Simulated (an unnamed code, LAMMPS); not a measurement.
## Forces and charges in Li+ BF4- in gamma-butyrolactone and acetonitrile and diethyl carbonate at 540 K (102 atoms)

Aim: energy, forces, charges and density of states of Li+ BF4- in gamma-butyrolactone and acetonitrile and diethyl carbonate at 540 K (102 atoms) at a fixed geometry.

Method: Kohn-Sham DFT, r2SCAN+D3(BJ), PAW (set soft_2), plane waves, in the unnamed code.

## 1. The structure

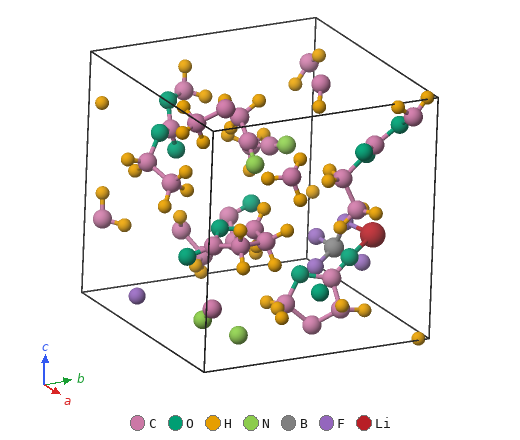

The cell as given, slightly off an axis (carbon pink, oxygen teal, hydrogen orange, nitrogen green, boron grey, fluorine purple, lithium red). Bonds to atoms that aren't drawn are left out. Some periodic images of atoms are drawn too.

The cell holds 102 atoms: 30 C, 12 O, 50 H, 4 N, 1 B, 4 F and 1 Li. Cell: a = 11.111 Å, b = 11.111 Å, c = 11.111 Å, α = 90.0°, β = 90.0°, γ = 90.0°. 3 gamma-butyrolactone, 4 acetonitrile, 2 diethyl carbonate, 1 Li+, 1 BF4- placed at random, at 0.911 g/cm³; overlaps pushed apart, then 10 ps at 590 K with stiff harmonic cages for PF6 and BF4 with UFF radii; Joung-Cheatham ions (J. Phys. Chem. B 112, 9020 (2008)); MMFF94 bonds, angles, torsions, charges and radii (Halgren, J. Comput. Chem. 17, 490 (1996)) in harmonic and 12-6 forms; charges of ions scaled by 0.8. Snapshot after 30 ps at 540 K and fixed volume.

Before any run, some limits are plain. The network of contacts between molecules at the start is that of the classical potential that made the cell, and needn't be the one that DFT or experiment would give. The density was typed from a rule of thumb and may lie off the real one at this temperature. Only the Γ point is sampled, in a cell whose shortest periodic width is 11 Å.

## 2. Making the structure

A classical potential makes the cell.

This step: classical MD, stiff harmonic cages for PF6 and BF4 with UFF radii; Joung-Cheatham ions (J. Phys. Chem. B 112, 9020 (2008)); MMFF94 bonds, angles, torsions, charges and radii (Halgren, J. Comput. Chem. 17, 490 (1996)) in harmonic and 12-6 forms; charges of ions scaled by 0.8 (LAMMPS 22 Jul 2025 - Update 4).

in.lmp reads:

```
# Li+ BF4- in gamma-butyrolactone and acetonitrile and diethyl carbonate
units real
atom_style full
boundary p p p
bond_style harmonic
angle_style harmonic
dihedral_style opls
improper_style harmonic
special_bonds lj 0 0 0.5 coul 0 0 0.75
read_data data.lmp
neigh_modify delay 0 every 1 check yes one 4000
comm_modify cutoff 12.0
timestep 0.5
thermo_style custom step time temp pe press density
thermo_modify norm yes
# push overlapping molecules apart
pair_style soft 2.6
pair_coeff * * 0.0
variable a equal ramp(1,60)
fix ad all adapt 1 pair soft a * * v_a
velocity all create 590 812181 mom yes dist gaussian
fix lim all nve/limit 0.03
fix lan all langevin 590 590 50 812182 zero yes
thermo 1000
run 3000 post no
unfix ad
pair_style lj/cut/coul/long 9.0
pair_modify mix arithmetic tail yes
pair_coeff 1 1 0.0678 3.3680   # C
pair_coeff 2 2 0.0763 3.0430   # O
pair_coeff 3 3 0.0678 3.4070   # C
pair_coeff 4 4 0.0763 2.9870   # O
pair_coeff 5 5 0.0216 2.5400   # H
pair_coeff 6 6 0.0678 3.5530   # C
# [... 22 lines left out ...]
compute msd all msd com yes
thermo 7500
fix md all nvt temp 540 540 100
run 30000 post no
print "== T540: mean square displacement over the hold $(c_msd[4]:%.2f) A^2"
unfix md
uncompute msd
write_dump all custom T540.dump id type xs ys zs modify sort id
```

Started as:

```console
$ lmp -in in.lmp -log none -nocite
```

Output:

```text
LAMMPS (22 Jul 2025 - Update 4)
Reading data file ...
  orthogonal box = (0 0 0) to (11.11076 11.11076 11.11076)
  102 atoms
  orthogonal box = (0 0 0) to (11.11076 11.11076 11.11076)
  100 bonds
  152 angles
  140 dihedrals
  5 impropers
WARNING: Bond/angle/dihedral extent > half of periodic box length
   Step          Time           Temp          PotEng         Press         Density
         0   0              590            0.02600734     2995.0736      0.91099976
      1000   500            501.76121      1.5310693      4948.7819      0.91099976
      2000   1000           534.29778      1.5318173      4398.408       0.91099976
      3000   1500           554.19651      1.1595599      14725.72       0.91099976
WARNING: Bond/angle/dihedral extent > half of periodic box length
PPPM initialization ...
  G vector (1/distance) = 0.28722785
  grid = 6 6 6
[... 31 lines left out ...]
WARNING: Bond/angle/dihedral extent > half of periodic box length
   Step          Time           Temp          PotEng         Press         Density
[... 4 lines left out ...]
WARNING: Bond/angle/dihedral extent > half of periodic box length
WARNING: Bond/angle/dihedral extent > half of periodic box length
   Step          Time           Temp          PotEng         Press         Density
[... 2 lines left out ...]
     30000   29000          522.47693     -1.6152653      6937.3363      0.91099976
     37500   36500          615.63155     -1.8363908     -7900.0211      0.91099976
     45000   44000          488.36319     -1.7072596      6229.1964      0.91099976
     47000   46000          535.10713     -1.5670997      149.53569      0.91099976
WARNING: Bond/angle/dihedral extent > half of periodic box length
== T540: mean square displacement over the hold 72.84 A^2
```

The input also reads data.lmp (atoms, bonds and types; not printed here).

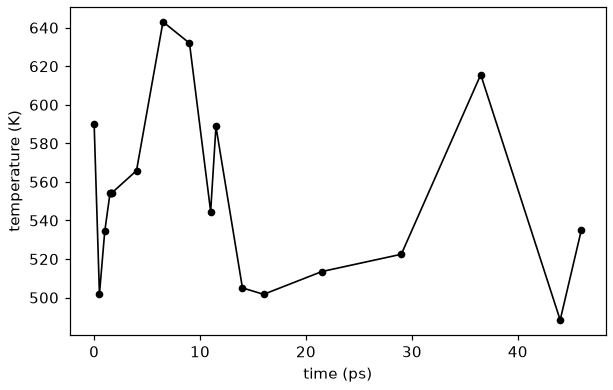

Temperature against time.

## 3. Plane-wave single point

One self-consistent run at the given positions yields energy and forces.

input.yaml reads:

```yaml
crystal:
  lattice:
    - [11.11076, 0.0, 0.0]
    - [0.0, 11.11076, 0.0]
    - [0.0, 0.0, 11.11076]
  atoms:
    - { symbol: C, position: [0.40138, 0.1567, 0.56438] }
    - { symbol: C, position: [0.28523, 0.11169, 0.61862] }
    - { symbol: O, position: [0.24769, 0.18273, 0.71876] }
    - { symbol: C, position: [0.17252, 0.27291, 0.69685] }
    - { symbol: O, position: [0.14774, 0.31513, 0.59705] }
    - { symbol: O, position: [0.11561, 0.28836, 0.79504] }
    - { symbol: C, position: [0.04962, 0.39478, 0.79795] }
    - { symbol: C, position: [0.92974, 0.39772, 0.73225] }
    - { symbol: H, position: [0.47138, 0.18013, 0.63045] }
    - { symbol: H, position: [0.38169, 0.23958, 0.51656] }
    - { symbol: H, position: [0.45039, 0.1038, 0.4914] }
    - { symbol: H, position: [0.28944, 0.02088, 0.64437] }
    - { symbol: H, position: [0.2074, 0.10136, 0.55927] }
    - { symbol: H, position: [0.03275, 0.40538, 0.89158] }
    - { symbol: H, position: [0.08609, 0.47108, 0.77538] }
    - { symbol: H, position: [0.94898, 0.42971, 0.63782] }
    - { symbol: H, position: [0.87289, 0.46489, 0.77698] }
    - { symbol: H, position: [0.8869, 0.31562, 0.72235] }
    - { symbol: C, position: [0.09852, 0.92256, 0.85598] }
    - { symbol: C, position: [0.98533, 0.90034, 0.92938] }
    - { symbol: O, position: [0.87688, 0.90165, 0.86034] }
    - { symbol: C, position: [0.8722, 0.79622, 0.7895] }
    - { symbol: O, position: [0.94163, 0.71092, 0.79456] }
    - { symbol: O, position: [0.77748, 0.81415, 0.71755] }
    - { symbol: C, position: [0.7586, 0.72279, 0.62262] }
    - { symbol: C, position: [0.80532, 0.76513, 0.5025] }
    - { symbol: H, position: [0.17591, 0.92161, 0.91195] }
    - { symbol: H, position: [0.07665, 0.01558, 0.80886] }
    - { symbol: H, position: [0.10562, 0.86038, 0.77816] }
    - { symbol: H, position: [0.97846, 0.96429, 0.99806] }
    - { symbol: H, position: [0.99542, 0.82502, 0.98317] }
    - { symbol: H, position: [0.80408, 0.63309, 0.63999] }
    - { symbol: H, position: [0.66438, 0.71511, 0.6258] }
    - { symbol: H, position: [0.88844, 0.80358, 0.50943] }
    - { symbol: H, position: [0.74162, 0.82613, 0.47606] }
    - { symbol: H, position: [0.81299, 0.68864, 0.44287] }
    - { symbol: O, position: [0.02968, 0.72612, 0.27743] }
    - { symbol: C, position: [0.03852, 0.62318, 0.24121] }
    - { symbol: C, position: [0.16092, 0.58451, 0.1835] }
    - { symbol: C, position: [0.11814, 0.47045, 0.12669] }
    - { symbol: C, position: [0.02901, 0.41826, 0.20983] }
    - { symbol: O, position: [0.95696, 0.52884, 0.24244] }
    - { symbol: H, position: [0.19045, 0.66482, 0.13395] }
    - { symbol: H, position: [0.23205, 0.56681, 0.25446] }
    - { symbol: H, position: [0.07007, 0.49101, 0.03912] }
    - { symbol: H, position: [0.18945, 0.39875, 0.11783] }
    - { symbol: H, position: [0.97232, 0.35395, 0.16634] }
    - { symbol: H, position: [0.0815, 0.38082, 0.28735] }
    - { symbol: O, position: [0.66584, 0.81808, 0.25265] }
    - { symbol: C, position: [0.67311, 0.7378, 0.17905] }
    - { symbol: C, position: [0.75302, 0.7378, 0.0776] }
    - { symbol: C, position: [0.68618, 0.64971, 0.00132] }
    - { symbol: C, position: [0.64308, 0.55262, 0.08795] }
    - { symbol: O, position: [0.61897, 0.62618, 0.1931] }
    - { symbol: H, position: [0.76582, 0.83783, 0.06235] }
    - { symbol: H, position: [0.83364, 0.69859, 0.1233] }
    - { symbol: H, position: [0.61074, 0.70269, 0.96553] }
    - { symbol: H, position: [0.75142, 0.60935, 0.934] }
    - { symbol: H, position: [0.54896, 0.52095, 0.0684] }
    - { symbol: H, position: [0.70661, 0.48149, 0.10042] }
    - { symbol: O, position: [0.63427, 0.10998, 0.34288] }
    - { symbol: C, position: [0.65371, 0.21469, 0.37968] }
    - { symbol: C, position: [0.77855, 0.26536, 0.41294] }
    - { symbol: C, position: [0.75258, 0.3927, 0.40583] }
    - { symbol: C, position: [0.61857, 0.41407, 0.40805] }
    - { symbol: O, position: [0.56411, 0.2903, 0.41247] }
    - { symbol: H, position: [0.82236, 0.2379, 0.4953] }
    - { symbol: H, position: [0.85408, 0.23912, 0.34956] }
    - { symbol: H, position: [0.81139, 0.45308, 0.46207] }
    - { symbol: H, position: [0.80539, 0.40716, 0.32351] }
    - { symbol: H, position: [0.5895, 0.4699, 0.47627] }
    - { symbol: H, position: [0.58924, 0.44405, 0.32529] }
    - { symbol: C, position: [0.16037, 0.64148, 0.57198] }
    - { symbol: C, position: [0.28488, 0.65606, 0.6103] }
    - { symbol: "N", position: [0.38147, 0.67693, 0.64349] }
    - { symbol: H, position: [0.16518, 0.63726, 0.47291] }
    - { symbol: H, position: [0.1096, 0.72501, 0.58924] }
    - { symbol: H, position: [0.10745, 0.56587, 0.60925] }
    [... 18 atom lines left out ...]
    - { symbol: B, position: [0.38037, 0.90698, 0.18515] }
    - { symbol: F, position: [0.44151, 0.00038, 0.1311] }
    - { symbol: F, position: [0.43159, 0.79814, 0.13815] }
    - { symbol: F, position: [0.24725, 0.90047, 0.1879] }
    - { symbol: F, position: [0.43016, 0.92481, 0.30506] }
    - { symbol: Li, position: [0.58916, 0.96101, 0.29967] }
kpoints:
  mp_grid: { grid: [1, 1, 1] }
hamiltonian:
  xc: r2scan
  dispersion: d3bj
scf:
  occupations: { method: fixed }
output:
  forces: true
  stress: true
  populations: true
  dos:
    method: { smearing: { sigma: 0.08 } }
    de: 0.1
    projected: { site_lists: { B: [B], C: [C], F: [F], H: [H], Li: [Li] } }
  eigenvalues: true
  write_density: true
  write_potential: true
  volumetric_format: npy
```

Started as:

```console
$ dft run input.yaml --threads 8 --pin off --max-ram 15872MiB --backend cpu --events-out ev --progress --plain --runs-dir out
```

Output:

```text
Warning: the engine holds no damping parameters fitted to this dispersion correction and functional, so the run takes those fitted to r2scan beside the three-body term, which d3bj leaves out (hamiltonian.dispersion, under Limitations)
Engine: dft, aarch64-unknown-linux-gnu
Pseudopotentials: kind: paw
Pseudopotential: C, paw, valence charge 4, recommended cutoff 500 eV (meta_gga), C.paw
Pseudopotential: O, paw, valence charge 6, recommended cutoff 500 eV (meta_gga), O.paw
Pseudopotential: H, paw, valence charge 1, recommended cutoff 500 eV (meta_gga), H.paw
Pseudopotential: N, paw, valence charge 5, recommended cutoff 500 eV (meta_gga), N.paw
Pseudopotential: B, paw, valence charge 3, recommended cutoff 500 eV (meta_gga), B.paw
Pseudopotential: F, paw, valence charge 7, recommended cutoff 500 eV (meta_gga), F.paw
Pseudopotential: Li, paw, valence charge 3, recommended cutoff 500 eV (meta_gga), Li.paw
[... 6 lines on functional and potentials left out ...]
Crystal: 102 atoms, lattice volume = 1371.612 Å³
Basis set: ecut = 500 eV, 34889 PW (Γ), exchange–correlation on 360×360×360 points (64 copies of the dense FFT grid, shifted against one another)
Bands: 250, of which v1, the nominal top of the filled ones, is band 148 counted from 1 (147 counted from 0)
Symmetry: 1 space group operations
Space group: P1 (ITA 1), of the structure as read, at distance tolerance 1.1e-4 Å
k-points: 1
[... 20 lines on functional and potentials left out ...]
Initial density: superposition of atomic densities (neutral atoms: chi_scale 0, normalization atom), corrected by the library's trained network
Initial wavefunctions: pseudopotential atomic-orbital guess
Functional: x = r2scan, c = r2scan; τ floored in thin density (d = 2e-4 eV/Å³)
SCF iter   1: F=—  HF=-20311.537877 eV  |F-HF|=—  |Δ(HF+E_count)|=         —  Δρ=8.16e-3  dr2=1.01e0  dr2_τ=8.95e0  ethr=1.77e-3  ⟨swp⟩=5.0  Hψ=875  notcnv=0  defer=100
preconditioner: auto → Resta (q_TF=auto, 2.113 Å⁻¹)  ε∞=2.2  [insulator: Δε(μ)=4.792 eV  Ē_g=15.087 eV  n_scr=202 (ndim 8)  ℏωp=16.3 eV  f_vac=0.351  ε∞_Penn≈2.2]
SCF iter   2: F=—  HF=-20310.590680 eV  |F-HF|=—  |Δ(HF+E_count)|=   9.47e-1  Δρ=4.49e-3  dr2=1.86e-1  dr2_τ=3.96e-2  ethr=3.40e-4  ⟨swp⟩=3.0  Hψ=434  notcnv=0  defer=100
SCF iter   3: F=—  HF=-20310.579494 eV  |F-HF|=—  |Δ(HF+E_count)|=   1.12e-2  Δρ=1.99e-3  dr2=5.67e-2  dr2_τ=6.08e-3  ethr=6.27e-5  ⟨swp⟩=3.0  Hψ=297  notcnv=0  defer=100
SCF iter   4: F=—  HF=-20310.586599 eV  |F-HF|=—  |Δ(HF+E_count)|=   7.11e-3  Δρ=6.63e-4  dr2=8.57e-3  dr2_τ=1.14e-3  ethr=1.92e-5  ⟨swp⟩=3.0  Hψ=290  notcnv=0  defer=100
SCF iter   5: F=—  HF=-20310.590524 eV  |F-HF|=—  |Δ(HF+E_count)|=   3.92e-3  Δρ=3.07e-4  dr2=1.79e-3  dr2_τ=1.80e-4  ethr=2.90e-6  ⟨swp⟩=2.0  Hψ=420  notcnv=0  defer=100
SCF iter   6: F=—  HF=-20310.592632 eV  |F-HF|=—  |Δ(HF+E_count)|=   2.11e-3  Δρ=1.55e-4  dr2=4.23e-4  dr2_τ=4.79e-5  ethr=6.06e-7  ⟨swp⟩=3.0  Hψ=291  notcnv=0  defer=100
SCF iter   7: F=—  HF=-20310.593276 eV  |F-HF|=—  |Δ(HF+E_count)|=   6.44e-4  Δρ=7.39e-5  dr2=8.44e-5  dr2_τ=1.11e-5  ethr=1.43e-7  ⟨swp⟩=2.0  Hψ=289  notcnv=0  defer=100
SCF iter   8: F=—  HF=-20310.595367 eV  |F-HF|=—  |Δ(HF+E_count)|=   2.09e-3  Δρ=2.48e-5  dr2=9.64e-6  dr2_τ=1.11e-6  ethr=2.85e-8  ⟨swp⟩=2.0  Hψ=389  notcnv=0  defer=100
SCF iter   9: F=—  HF=-20310.595405 eV  |F-HF|=—  |Δ(HF+E_count)|=   3.79e-5  Δρ=1.06e-5  dr2=1.98e-6  dr2_τ=2.12e-7  ethr=3.26e-9  ⟨swp⟩=2.0  Hψ=294  notcnv=0  defer=100
SCF iter  10: F=—  HF=-20310.595413 eV  |F-HF|=—  |Δ(HF+E_count)|=   7.96e-6  Δρ=5.47e-6  dr2=5.13e-7  dr2_τ=6.03e-8  ethr=6.69e-10  ⟨swp⟩=2.0  Hψ=297  notcnv=0  defer=100
SCF iter  11: F=-20310.595415 eV  HF=-20310.595414 eV  |F-HF|=3.29e-7  |Δ(HF+E_count)|=   1.39e-6  Δρ=2.15e-6  dr2=7.79e-8  dr2_τ=9.17e-9  ethr=3.38e-11  ⟨swp⟩=22.0  Hψ=2725  notcnv=0
SCF 1 converged in 11 iterations: F = -20310.595415 eV  dr2 = 7.79e-8
  greatest PAW one-centre occupation: 0.999 electrons in one spin orbital (limit 2), on the Li atom at site 101 (counted from 0), in its partial waves of l = 0
WARN: The output density's exchange-correlation potential varies sharply where the density is thin. Do not read a vacuum level from v_tot or v_xc, or from such a field of the output density. On a cell that repeats whose density bears no net charge and no dipole along the vacuum's axis use v_es (v_loc + v_h of the components); [...]
SCF converged after 11 iterations
Free energy (F): -20310.595415 eV
Harris-Foulkes:  -20310.595414 eV  (|F-HF|=3.29e-7)
Internal energy: -20310.595415 eV  (E = F + TS)
E sigma→0 (E₀):  -20310.595415 eV
Fermi energy:    -2.551775 eV
--- Per-component energies (eV) ---
  E_band       = -3026.936464
  E_kinetic    = 6937.459863
  E_local      = -27880.586846  (includes V_loc(G=0)·N_el)
  E_nonlocal   = 1921.023950
  E_hartree    = 10735.882449
  E_xc         = -3322.112776
  E_vxc        = -4714.592905  (∫ρ·V_xc dr)
  E_paw        = -6407.481674  (= ΣΔE_a)
  E_vpaw       = -1062.873876  (= ΣTr[D̂ρ^β])
  E_aug_tail   = -0.008305  (compensation charges beyond the density's cutoff)
  E_vtau       = 300.885620  (kinetic-family band-sum trace: ∫τ·v_τ [+ j·A + Jᵃ·Aᵃ] dr)
  E_ewald      = -2291.339091
  E_disp       = -2.044215  (pairwise vdW)
  E_core_change = -1.388770  (= ΣΔE_core)
  E_smearing   = -0.000000  (= −TS)
  E_closure    = -0.000000  (closes the sum)
  Σ components = -20310.595415   (vs F -20310.595415, Δ=0.00e0)
--- Forces (eV/Å), atoms counted from 1 ---
  atom   1  C      0.74543496     0.46205649    -1.37495315
  atom   2  C     -0.13168010    -0.12199429    -1.13063456
  atom   3  O      0.96756906    -0.49779323     0.00795865
  atom   4  C      0.02754257    -1.82512138    -3.77959354
  atom   5  O      0.82808365     0.03606440     1.43005945
  atom   6  O     -0.24687117     1.14244914     1.59089404
  atom   7  C     -4.67257285    -2.71109653     2.30476797
  atom   8  C      1.35306938     2.02095232    -1.29426892
  atom   9  H     -0.45320698    -0.28818735     0.11146812
  atom  10  H     -0.03539240     0.29957866     0.10410070
  atom  11  H     -1.22221227     0.03517428     1.22360050
  atom  12  H      0.65692210    -1.28867718     1.44414954
  atom  13  H      0.29904077     0.91750121    -0.63988869
  atom  14  H     -0.40190586    -0.07000058     0.93077099
[...]
atom 101  F     -1.20482465    -0.84795302     0.76585811
  atom 102  Li    -0.10248492    -0.23851384    -0.29092986
  max |Σ_I F_I| component: 3.22e-4 eV/Å
--- Stress (GPa, compression-positive) ---
       -1.559416       0.460265      -1.068860
        0.460268      -0.437014      -0.988949
       -1.068859      -0.988949       1.416641
  P = ⅓ Tr σ = -0.1933 GPa (-1.933 kbar)
--- Band table (eV) ---
  k-point 0: bands = ["-46.5190", "-27.0563", "-27.0175", "-25.8471", [... 234 levels ...], "9.3515", "9.4429", "9.5107", "9.5591", "9.5814", "9.6545", "9.6748", "9.8027", "9.8685", "9.8879", "9.9676", "10.0061"]
--- Löwdin populations: 102 sites ---
  site symbol       q [e]
     0      C      4.4597
     1      C      4.0532
     2      O      6.2922
[...]
101     Li      2.1812
  spilling = 0.013645 (of n_electrons = 296.000000)
```

Elapsed: 39 s, on 8 threads of Arm Neoverse V1, shared host; peak memory 4.1 GiB; 4.5 min of CPU time.

Reading the cycles: dr2 is the Hartree energy of the density residual (eV), the measure of convergence; HF is the Harris–Foulkes estimate of the energy, which meets the free energy F at convergence.

The program notes that the exchange-correlation potential is rough where the density is thin. Further notices: dispersion damping borrowed.

Read from the output:

```
free energy                                      : -20310.5954 eV
free energy per atom                             : -199.1235 eV/atom
SCF cycles                                       : 11
pressure                                         : -0.1933 GPa
r.m.s. force component                           : 1.287 eV/Å
longest force                                    : 5.873 eV/Å
Fermi energy                                     : -2.552 eV
gap (highest filled to lowest empty level) : 4.609 eV
spilling of the projection                       : 0.01364
```

Neighbours are counted within 1.34 Å (H-C), 1.85 Å (C-C), 1.73 Å (C-O), 1.62 Å (C-N), 2.27 Å (O-Li), 1.72 Å (F-B), 2.23 Å (F-Li).

Length of the force by element and coordination:

```
element  coordination  atoms  mean length of the force (eV/Å)  spread  least   most
      B           all      1                             1.41       0   1.41   1.41
      C           all     30                             2.72    1.19  0.798   5.87
      C             2      4                             2.42   0.955  0.798   3.26
      C             3      5                             2.88    1.04   1.15   4.20
      C             4     21                             2.74    1.25   1.03   5.87
      F           all      4                             2.05   0.643   1.45   3.11
      F             1      3                             2.18   0.696   1.45   3.11
      F             2      1                             1.66       0   1.66   1.66
      H           all     50                             1.46   0.950  0.251   5.77
     Li           all      1                            0.390       0  0.390  0.390
      N           all      4                             2.23    1.13  0.570   3.59
      O           all     12                             1.82   0.626  0.865   3.18
      O             1      3                             1.91   0.286   1.65   2.31
      O             2      9                             1.79   0.701  0.865   3.18
```

[end of part 1 of 2]

[Logs are printed without paths, hosts, clocks, repeated set-up lines and the standing remarks that a program may print on its own settings, such as how far it seeks lower states.]

[Hosts, paths, dates, database ids (printed as entryN), source tags and the programs' standing remarks are cut or masked in the printed files.]

[The MMFF94 radii named for the starting cell were scaled by 0.96; in molecules described by MMFF94, hydrogen bound to N, O or S took a small fixed 12-6 site in their place.]
